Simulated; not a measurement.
# Soft modes of Ag

Ag, cubic, space group Im3̄m (No. 229), with a = 3.182 Å. The phonons were computed with LDA by linear response on a 4 × 4 × 4 mesh of wavevectors, at the computed lattice constants.

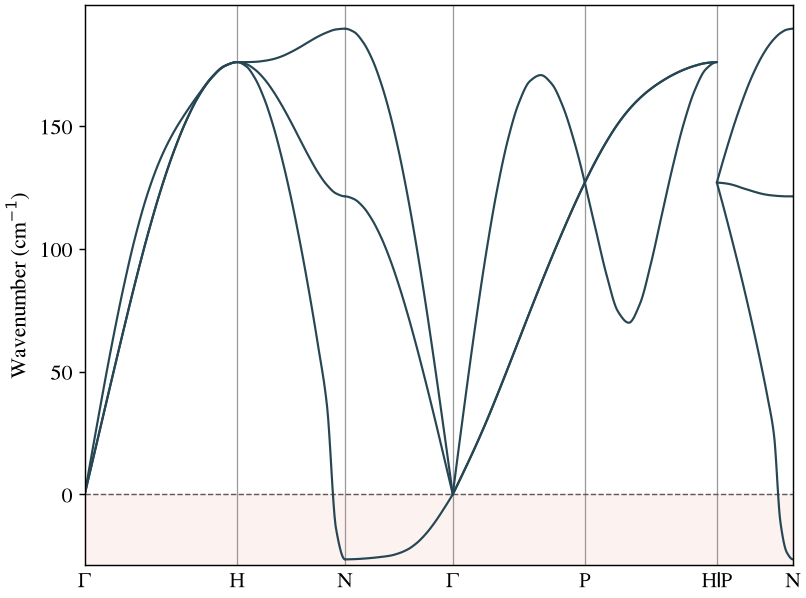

Imaginary frequencies are drawn below zero, as usual. One branch dips below zero; the softest mode has 26.5i cm⁻¹, at N. In the harmonic approximation the energy therefore falls when the atoms are displaced along that mode, so this structure of Ag isn't a minimum of the energy with LDA. Interpolated over the whole Brillouin zone, roughly 2 % of the modes are imaginary. So small an imaginary frequency can change sign with the volume or the settings. Vibrations at finite temperature, which this calculation leaves out, can still hold such a structure together.

This is not the usual form of Ag, which has the space group Fm3̄m.

Run time: 2.5 min on 2 threads of Arm Neoverse V2, shared host (DFPT phonons, LDA, Ag, 1 atom, k-mesh 16×16×16, cutoff 420 eV, q-mesh 4×4×4).
